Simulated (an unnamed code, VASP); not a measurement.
# Cross-check of ZnAg between VASP and the unnamed code

Aim: how closely do two programs agree when they are given the same cell, functional and k mesh? The cell comes out of the VASP series on this material, whose earlier steps may have relaxed, scaled or displaced it; both programs get it as it stands.

Method: plane waves, with VASP 6.6.1 beside it; relaxation of cell and atoms at LDA, in the unnamed code.

## (1) The starting structure

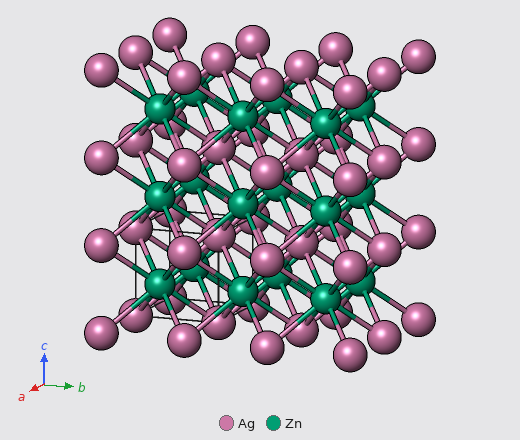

The cell as given, slightly off an axis (silver pink, zinc teal). 2×3×3 cells are drawn. Some periodic images of atoms are drawn too.

As a file:

```xyz
2
Lattice="3.0801 0.0000 0.0000 0.0000 3.0801 0.0000 0.0000 0.0000 3.0801" Properties=species:S:1:pos:R:3 pbc="T T T"
Ag    0.0000    0.0000    0.0000
Zn    1.5400    1.5400    1.5400
```

## (2) VASP: relaxation of cell and atoms, LDA

The relaxed volume is the usual yardstick between codes: its relative difference is about their pressure difference at one cell divided by the bulk modulus.

Lines of VASP's logs that name or quote its potential files are left out.

INCAR

```
SYSTEM = ZnAg
PREC = Accurate
ENCUT = 450
EDIFF = 1E-06
NELM = 100
ISMEAR = 1
SIGMA = 0.15
LREAL = .FALSE.
ALGO = Normal
GGA = CA
NBANDS = 17
LASPH = .TRUE.
LORBIT = 11
LWAVE = .FALSE.
LCHARG = .FALSE.
KPAR = 4
IBRION = 2
NSW = 50
ISIF = 3
EDIFFG = -0.006
```

POSCAR

```
ZnAg
1.0
    3.0800959776      0.0000000000      0.0000000000
    0.0000000000      3.0800959776      0.0000000000
    0.0000000000      0.0000000000      3.0800959776
Ag Zn
1 1
Direct
    0.0000000000      0.0000000000      0.0000000000
    0.5000000000      0.5000000000      0.5000000000
```

KPOINTS

```
Automatic mesh
0
Gamma
14 14 14
0 0 0
```

PAW data sets: Ag and Zn (LDA family, release 64).

Launch:

```
> mpirun -np 4 vasp_std
```

Numbers of over 12 decimals in the logs are rounded to 6 here.

What it wrote:

```text
[banner, memory and clock lines left out]
running    4 mpi-ranks, on    1 nodes
 distrk:  each k-point on    1 cores,    4 groups
 distr:  one band on    1 cores,    1 groups

 POSCAR found type information on POSCAR AgZn
 POSCAR found :  2 types and       2 ions
 LDA part: xc-table for (Slater(with rela. corr.)+CA(PZ))
 , standard interpolation
 POSCAR, INCAR and KPOINTS ok, starting setup
 FFT: planning ... GRIDC
 FFT: planning ... GRID_SOFT
 FFT: planning ... GRID
 WAVECAR not read
 entering main loop
       N       E                     dE             d eps       ncg     rms          rms(c)
DAV:   1     0.113158539990E+03    0.11316E+03   -0.10709E+04  4208   0.160E+03
DAV:   2    -0.267633306451E+01   -0.11583E+03   -0.11189E+03  4135   0.297E+02
DAV:   3    -0.634929743379E+01   -0.36730E+01   -0.36583E+01  4591   0.628E+01
DAV:   4    -0.637335763755E+01   -0.24060E-01   -0.24055E-01  4602   0.444E+00
DAV:   5    -0.637360756451E+01   -0.24993E-03   -0.24992E-03  4625   0.464E-01    0.778E+00
DAV:   6    -0.583360405195E+01    0.54000E+00   -0.19178E+00  4299   0.180E+01    0.489E+00
DAV:   7    -0.580596271092E+01    0.27641E-01   -0.31990E-02  5294   0.453E+00    0.269E+00
DAV:   8    -0.579263956122E+01    0.13323E-01   -0.83338E-03  4320   0.102E+00    0.135E-01
DAV:   9    -0.579256944380E+01    0.70117E-04   -0.14971E-04  5484   0.348E-01    0.457E-02
DAV:  10    -0.579257315684E+01   -0.37130E-05   -0.35864E-05  4976   0.716E-02    0.118E-02
DAV:  11    -0.579257173353E+01    0.14233E-05   -0.64679E-06  4278   0.340E-02    0.266E-03
DAV:  12    -0.579257174582E+01   -0.12295E-07   -0.12358E-07  2132   0.398E-03
   1 F= -.57925717E+01 E0= -.57929056E+01  d E =-.579257E+01
 curvature:   0.00 expect dE= 0.000E+00 dE for cont linesearch  0.000E+00
 trial: gam= 0.00000 g(F)=  0.000E+00 g(S)=  0.233E-04 ort = 0.000E+00 (trialstep = 0.100E+01)
 search vector abs. value=  0.233E-04
 bond charge predicted
       N       E                     dE             d eps       ncg     rms          rms(c)
DAV:   1    -0.579312422742E+01   -0.55249E-03   -0.66345E-03  4207   0.143E+00    0.157E-01
DAV:   2    -0.579261829333E+01    0.50593E-03   -0.15323E-03  4278   0.820E-01    0.522E-02
DAV:   3    -0.579258949022E+01    0.28803E-04   -0.30226E-05  4266   0.601E-02    0.314E-02
DAV:   4    -0.579257663532E+01    0.12855E-04   -0.61858E-06  4928   0.790E-02    0.412E-03
DAV:   5    -0.579257635321E+01    0.28211E-06   -0.17042E-06  2758   0.246E-02
   2 F= -.57925764E+01 E0= -.57929112E+01  d E =-.460739E-05
 trial-energy change:   -0.000005  1 .order   -0.000008   -0.000023    0.000007
 step:   0.7793(harm=  0.7793)  dis= 0.00000  next Energy=    -5.792581 (dE=-0.907E-05)
 reached required accuracy - stopping structural energy minimisation
```

Parts of OUTCAR (step 2):

```text
ion  position               nearest neighbor table
   1  0.000  0.000  0.000-   2 2.67   2 2.67   2 2.67   2 2.67   2 2.67   2 2.67   2 2.67   2 2.67

  LATTYP: Found a simple cubic cell.
 ALAT       =     3.0800959776

 Subroutine GETGRP returns: Found 48 space group operations
 (whereof 48 operations were pure point group operations)

The static configuration has the point symmetry O_h .

 Found    120 irreducible k-points:

   k-points           NKPTS =    120   k-points in BZ     NKDIM =    120   number of bands    NBANDS=     17

   dimension x,y,z NGX =    24 NGY =   24 NGZ =   24
   dimension x,y,z NGXF=    48 NGYF=   48 NGZF=   48

   ENCUT  =  450.0 eV  33.07 Ry    5.75 a.u.   5.33  5.33  5.33*2*pi/ulx,y,z

   NELECT =      23.0000    total number of electrons

 k-points in reciprocal lattice and weights: Automatic mesh
   0.00000000  0.00000000  0.00000000       0.000
   0.07142857  0.00000000  0.00000000       0.002
   0.14285714  0.00000000  0.00000000       0.002
   0.21428571  0.00000000  0.00000000       0.002
   0.28571429  0.00000000  0.00000000       0.002
   0.35714286  0.00000000  0.00000000       0.002
   0.42857143  0.00000000  0.00000000       0.002
   0.50000000  0.00000000  0.00000000       0.001
   0.07142857  0.07142857  0.00000000       0.004
[...]
0.50000000  0.50000000  0.42857143       0.002
   0.50000000  0.50000000  0.50000000       0.000

 average (electrostatic) potential at core
       1 -73.2778       2 -33.9104

 E-fermi :   7.0364

 k-point     1 :       0.0000    0.0000    0.0000
  band No.  band energies     occupation
    ...
      7       1.2652      2.00000
      8       1.2652      2.00000
      9       2.5261      2.00000
     10       2.5261      2.00000
     11       2.5261      2.00000
     12      12.4227      0.00000
     13      12.4227      0.00000
     14      12.4227      0.00000
     15      18.1547      0.00000
     16      18.6807      0.00000
    ...

 k-point     2 :       0.0714    0.0000    0.0000
  band No.  band energies     occupation
    ...
      7       1.2498      2.00000
      8       1.2858      2.00000
      9       2.4729      2.00000
     10       2.4729      2.00000
     11       2.5178      2.00000
     12      11.7230      0.00000
     13      12.5787      0.00000
     14      12.5787      0.00000
     15      18.3331      0.00000
     16      18.6630      0.00000
    ...

 k-point     3 :       0.1429    0.0000    0.0000
  band No.  band energies     occupation
    ...
      7       1.2051      2.00000
      8       1.3449      2.00000
      9       2.3283      2.00000
     10       2.3283      2.00000
     11       2.4945      2.00000
     12      10.2486      0.00000
     13      13.0317      0.00000
     14      13.0317      0.00000
     15      18.4209      0.00000
     16      18.6113      0.00000
    ...

  Total        0.0050784      0.0050784      0.0050784     -0.0000000     -0.0000000     -0.0000000
  in kB        0.2788090      0.2788090      0.2788090     -0.0000000     -0.0000000     -0.0000000
  external PRESSURE =       0.2788090 kB  Pullay stress =       0.0000000 kB

  energy-cutoff  :      450.00
  volume of cell :       29.18
      direct lattice vectors                 reciprocal lattice vectors
     3.078763427 -0.000000000  0.000000000     0.324805729 -0.000000000  0.000000000
     0.000000000  3.078763427  0.000000000     0.000000000  0.324805729  0.000000000
    -0.000000000 -0.000000000  3.078763427    -0.000000000 -0.000000000  0.324805729

 POSITION                                       TOTAL-FORCE (eV/Angst)
 -----------------------------------------------------------------------------------
      0.00000      0.00000      0.00000         0.000000      0.000000      0.000000
      1.53938      1.53938      1.53938        -0.000000     -0.000000      0.000000
 -----------------------------------------------------------------------------------
    total drift:                                0.000000      0.000000     -0.000000

  FREE ENERGIE OF THE ION-ELECTRON SYSTEM (eV)
  ---------------------------------------------------
  free  energy   TOTEN  =        -5.7925763532 eV

  energy  without entropy=       -5.7935810303  energy(sigma->0) =       -5.79291125

 reached required accuracy - stopping structural energy minimisation

 total charge
# of ion       s       p       d       tot
------------------------------------------
    1        0.467   0.430   9.112  10.009
    2        0.575   0.491   9.752  10.818
--------------------------------------------------
tot          1.042   0.922  18.864  20.828

[... 3 further parts left out ...]
```

CONTCAR:

```
ZnAg
   1.00000000000000
     3.0787634267113022   -0.0000000000000000    0.0000000000000000
     0.0000000000000000    3.0787634267113022    0.0000000000000000
    -0.0000000000000000   -0.0000000000000000    3.0787634267113022
  Ag              Zn
     1     1
Direct
     0.0000000000000000    0.0000000000000000    0.0000000000000000
     0.5000000000000000    0.5000000000000000    0.5000000000000000
```

## (3) the unnamed code: relaxation of cell and atoms, LDA

The unnamed code runs on its default PAW (the set named soft_2) files.

The same cell, functional (in two slightly different forms), mesh and smearing now go to the unnamed code, which takes its cutoff from its data sets.

input.yaml

```yaml
crystal:
  lattice:
    - [3.0800959776, 0.0, 0.0]
    - [0.0, 3.0800959776, 0.0]
    - [0.0, 0.0, 3.0800959776]
  atoms:
    - { symbol: Ag, position: [0.0, 0.0, 0.0] }
    - { symbol: Zn, position: [0.5, 0.5, 0.5] }
hamiltonian:
  xc: lda
  pseudopotentials: { kind: paw }
kpoints:
  mp_grid: { grid: [14, 14, 14] }
scf:
  occupations: { method: methfessel_paxton, width: 0.15 }
relax:
  f_tol: 0.01
  max_steps: 60
  cell: { stress_tol: 0.05 }
output:
  forces: true
  stress: true
  write_density: true
  write_potential: true
  elf: true
  volumetric_format: npy
```

Launch:

```
> dft run input.yaml --threads 4 --pin off --max-ram 9216MiB --backend cpu --events-out ev --progress --plain --runs-dir out
```

What it wrote:

```text
Engine: dft, x86_64-unknown-linux-gnu
Pseudopotentials: kind: paw
Pseudopotential: Ag, paw, valence charge 19, recommended cutoff 420 eV (normal), Ag.paw
Pseudopotential: Zn, paw, valence charge 12, recommended cutoff 420 eV (normal), Zn.paw
Functional definition: SPW92
  exchange = slater_x
  correlation = pw_c
Crystal: 2 atoms, lattice volume = 29.221 Å³
Basis set: ecut = 420 eV, 587 PW (Γ)
Bands: 20, of which v1, the nominal top of the filled ones, is band 16 counted from 1 (15 counted from 0)
Symmetry: 48 space group operations
Space group: Pm-3m (ITA 221), of the structure as read, at distance tolerance 3.1e-5 Å
k-points: 120 of 2744
Non-local potential: Ag, projectors of the file, l = 0: 3, l = 1: 2, l = 2: 2, l = 3: 1
Non-local potential: Zn, projectors of the file, l = 0: 2, l = 1: 2, l = 2: 3, l = 3: 1
PAW form: soft (Blöchl's): semilocal exchange-correlation on the pseudo side does not see the compensation charge
PAW frozen core: Ag, regenerated for the run's functional, and the local potential with it (the file was generated under x = pbe(κ = 0.804, μ = 0.219515), c = pbe(β = 0.066725))
PAW frozen core: Zn, regenerated for the run's functional, and the local potential with it (the file was generated under x = pbe(κ = 0.804, μ = 0.219515), c = pbe(β = 0.066725))
PAW one-centre angular grid: Ag, 590 points (default); XC on 64 Gauss nodes
PAW one-centre angular grid: Zn, 590 points (default); XC on 64 Gauss nodes
Initial density: superposition of atomic densities (neutral atoms: chi_scale 0, normalization atom), corrected by the library's trained network
Initial wavefunctions: pseudopotential atomic-orbital guess
Functional: x = slater, c = lda
SCF iter   1: F=—  HF=-10704.557277 eV  |F-HF|=—  |Δ(HF+E_count)|=         —  Δρ=1.13e-2  dr2=3.01e-2  ethr=1.77e-3  ⟨swp⟩=5.0  Hψ=9963  notcnv=0
preconditioner: auto → none  [insulator: Δε(μ)=0.126 eV  Ē_g=13.271 eV  σ=0.150 eV  W_gap=0.54  n_scr=6 (ndim 8)  ℏωp=32.9 eV  f_vac=0.000  D(μ)=0.26/eV (n_scr^D=0)  ε∞_Penn≈7.2]
SCF iter   2: F=—  HF=-10704.552737 eV  |F-HF|=—  |Δ(HF+E_count)|=   4.54e-3  S|Δr|=    0.00e0  Δρ=7.19e-3  dr2=1.25e-2  ethr=9.69e-5  ⟨swp⟩=2.6  Hψ=5364  notcnv=0  defer=28
SCF iter   3: F=—  HF=-10704.549440 eV  |F-HF|=—  |Δ(HF+E_count)|=   3.30e-3  S|Δr|=    0.00e0  Δρ=2.05e-3  dr2=3.33e-4  ethr=4.02e-5  ⟨swp⟩=2.1  Hψ=3144  notcnv=0  defer=28
SCF iter   4: F=—  HF=-10704.549495 eV  |F-HF|=—  |Δ(HF+E_count)|=   5.45e-5  S|Δr|=    0.00e0  Δρ=1.21e-3  dr2=1.88e-4  ethr=1.08e-6  ⟨swp⟩=2.0  Hψ=3686  notcnv=0  defer=28
SCF iter   5: F=—  HF=-10704.549438 eV  |F-HF|=—  |Δ(HF+E_count)|=   5.72e-5  S|Δr|=    0.00e0  Δρ=8.18e-5  dr2=1.18e-6  ethr=6.08e-7  ⟨swp⟩=2.0  Hψ=3300  notcnv=0  defer=28
SCF iter   6: F=—  HF=-10704.549419 eV  |F-HF|=—  |Δ(HF+E_count)|=   1.86e-5  S|Δr|=    0.00e0  Δρ=1.27e-5  dr2=3.29e-8  ethr=3.23e-10  ⟨swp⟩=7.6  Hψ=14282  notcnv=0
SCF iter   7: F=-10704.549419 eV  HF=-10704.549419 eV  |F-HF|=4.75e-10  |Δ(HF+E_count)|=   9.17e-9  S|Δr|=    0.00e0  Δρ=4.39e-6  dr2=1.76e-9  ethr=1.06e-10  ⟨swp⟩=4.7  Hψ=12934  notcnv=0
SCF 1 converged in 7 iterations: F = -10704.549419 eV  dr2 = 1.76e-9
  greatest PAW one-centre occupation: 1.003 electrons in one spin orbital (limit 2), on the Ag atom at site 0 (counted from 0), in its partial waves of l = 0
relax step   1: F+E_penalty+E_count = -10704.54941897 eV  Δ(F+E_penalty+E_count) = +0.000e0 eV  max|allowed force component| = 2.419e-29 eV/Å  Δτ_max = 0.0000 Å  P = -0.530 GPa  Ω = 29.221 Å³  (7 SCF iters, dr2 threshold 1.00e-7 eV, accepted)
[...]
relax step   2: F+E_penalty+E_count = -10704.54965076 eV  Δ(F+E_penalty+E_count) = -2.318e-4 eV  max|allowed force component| = 9.203e-31 eV/Å  Δτ_max = 0.0000 Å  P = +0.076 GPa  Ω = 29.087 Å³  energy of the carried Pulay correction = +4.025e-5 eV  (5 SCF iters, dr2 threshold 2.00e-7 eV, accepted)
[...]
relax step   3: F+E_penalty+E_count = -10704.54964964 eV  Δ(F+E_penalty+E_count) = +1.120e-6 eV  max|allowed force component| = 8.875e-31 eV/Å  Δτ_max = 0.0000 Å  P = -0.001 GPa  Ω = 29.103 Å³  energy of the carried Pulay correction = +3.523e-5 eV  (4 SCF iters, dr2 threshold 1.43e-8 eV, accepted)
[...]
relax step   4: F+E_penalty+E_count = -10704.54961245 eV  Δ(F+E_penalty+E_count) = +3.718e-5 eV  max|allowed force component| = 1.611e-30 eV/Å  Δτ_max = 0.0000 Å  P = -0.000 GPa  Ω = 29.103 Å³  stress off target by 3.88e-4 GPa  SCF on the basis re-selected at this cell (its energy is not comparable with the rows above)  (5 SCF iters)
basis re-selected at this cell: Δ(F+E_penalty+E_count) = +3.718e-5 eV, ΔP = +0.000 GPa vs the last step (what re-selecting the basis moved, of the pressure what is left beyond the Pulay correction that the steps carried, after the strain that the cell walked since its last selection, with what the two solves' SCF thresholds leave and, on support functions, any second-order correction that the steps lacked; it is no m [...]
SCF converged after 5 iterations
Stability not checked: this state was not tested for a lower state beside it, because cold or Methfessel-Paxton smearing, or corrected tetrahedra, fill the levels in a way that the test cannot read (fill_not_monotonic; see scf.lower_state_search)
Free energy (F): -10704.549612 eV
Harris-Foulkes:  -10704.549612 eV  (|F-HF|=3.64e-12)
Internal energy: -10704.550602 eV  (E = F + TS)
E sigma→0 (E₀):  -10704.549860 eV
Entropy (-TS):   0.000990 eV (0.495 meV/atom)
Fermi energy:    16.270178 eV
--- Per-component energies (eV) ---
  E_band       = -162.243098
  E_kinetic    = 660.722482
  E_local      = -3599.892851  (includes V_loc(G=0)·N_el)
  E_nonlocal   = 699.779634
  E_hartree    = 1587.128121
  E_xc         = -321.228474
  E_vxc        = -290.738201  (∫ρ·V_xc dr)
  E_paw        = -5523.597964  (= ΣΔE_a)
  E_vpaw       = -806.370221  (= ΣTr[D̂ρ^β])
  E_aug_tail   = -0.000148  (compensation charges beyond the density's cutoff)
  E_ewald      = -4209.743351
  E_core_change = 2.281949  (= ΣΔE_core)
  E_smearing   = 0.000990  (= −TS)
  E_closure    = -0.000000  (closes the sum)
  Σ components = -10704.549612   (vs F -10704.549612, Δ=0.00e0)
--- Forces (eV/Å), atoms counted from 1 ---
  atom   1  Ag     0.00000000    -0.00000000     0.00000000
  atom   2  Zn    -0.00000000     0.00000000    -0.00000000
  max |Σ_I F_I| component: 3.09e-30 eV/Å
--- Stress (GPa, compression-positive) ---
       -0.000388      -0.000000      -0.000000
       -0.000000      -0.000388       0.000000
       -0.000000       0.000000      -0.000388
  P = ⅓ Tr σ = -0.0004 GPa (-0.004 kbar)
--- Band table (eV; the first three rows and the last of 120) ---
  k-point 0: bands = [... 12 lower, 11.7891, 11.7891, 11.7891, 21.6451, 21.6451, 21.6451, 27.3700, 27.8840]
  k-point 1: bands = [... 12 lower, 11.7352, 11.7352, 11.7806, 20.9459, 21.8020, 21.8020, 27.5478, 27.8658]
  k-point 2: bands = [... 12 lower, 11.5885, 11.5885, 11.7566, 19.4724, 22.2573, 22.2573, 27.6323, 27.8117]
  k-point 119: bands = [... 12 lower, 12.2208, 12.2208, 18.0314, 20.4458, 20.4458, 20.4458, 21.2673, 21.2673]
--- Relaxed structure (3 steps of the walk, 3 accepted, 1 SCFs on fresh bases) ---
  F+E_penalty+E_count = -10704.54961245 eV   max|allowed force component| = 1.611e-30 eV/Å   (the final SCF, on the basis selected at the relaxed cell)
  cell:  # Å, volume = 29.1033 Å³
    - [3.075962, 0, 0]
    - [0, 3.075962, 0.0]
    - [0, 0.0, 3.075962]
  atoms:
    - { symbol: Ag, position: [0, 0, 0] }
    - { symbol: Zn, position: [0.5, 0.5, 0.5] }
```

The job ended after 4.7 s (4 threads of Intel Xeon at 2.60GHz (Ice Lake), shared host; peak memory 0.46 GiB; 12 s of CPU time).

## (4) Differences

Known differences besides the PAW data sets themselves: the two LDA forms differ slightly; both relaxations stop at a tolerance, which leaves soft axes loose, and VASP keeps its plane-wave basis; the data sets hold 31 valence electrons in the unnamed code (default PAW (the set named soft_2) files) and 23 in VASP; the cutoff is 420 eV in the unnamed code and 450 eV in VASP; the unnamed code makes its cores anew for this functional, VASP keeps those of its LDA data sets; the unnamed code adds a Pulay correction to the stress that steers its cell, VASP none. Total energies have different zeros and are not compared.

The two programs side by side:

```csv
quantity,unnamed code,VASP,difference
volume (Å³),29.10,29.18,-0.27 %
"edge a after relaxation, in the typed setting (Å)",3.076,3.079,-0.09 %
```

The walks stopped with 0.00 GPa left in the unnamed code and 0.03 GPa in VASP; each walk ends within a tolerance, so the volume difference is uncertain by about these residues over the bulk modulus, most in soft cells.

## (5) Outcome

```yaml
difference_in_volume_relaxation_of_cell_and_atoms_lda: -0.27 %
```

The difference in volume is -0.27 % (relaxation of cell and atoms, LDA), within the 1.2 % picked in this series as the mark of a large difference, as far as the stopping tolerances let one tell. How closely two codes agree says nothing of how well the functional describes the real material.

[Lines on the potential files, build, host, timing and source positions are cut from VASP's logs without a mark.]

[Logs are printed without paths, hosts, clocks, repeated set-up lines and the standing remarks that a program may print on its own settings, such as how far it seeks lower states.]

[Hosts, paths, dates, database ids (printed as entryN), source tags and the programs' standing remarks are cut or masked in the printed files.]
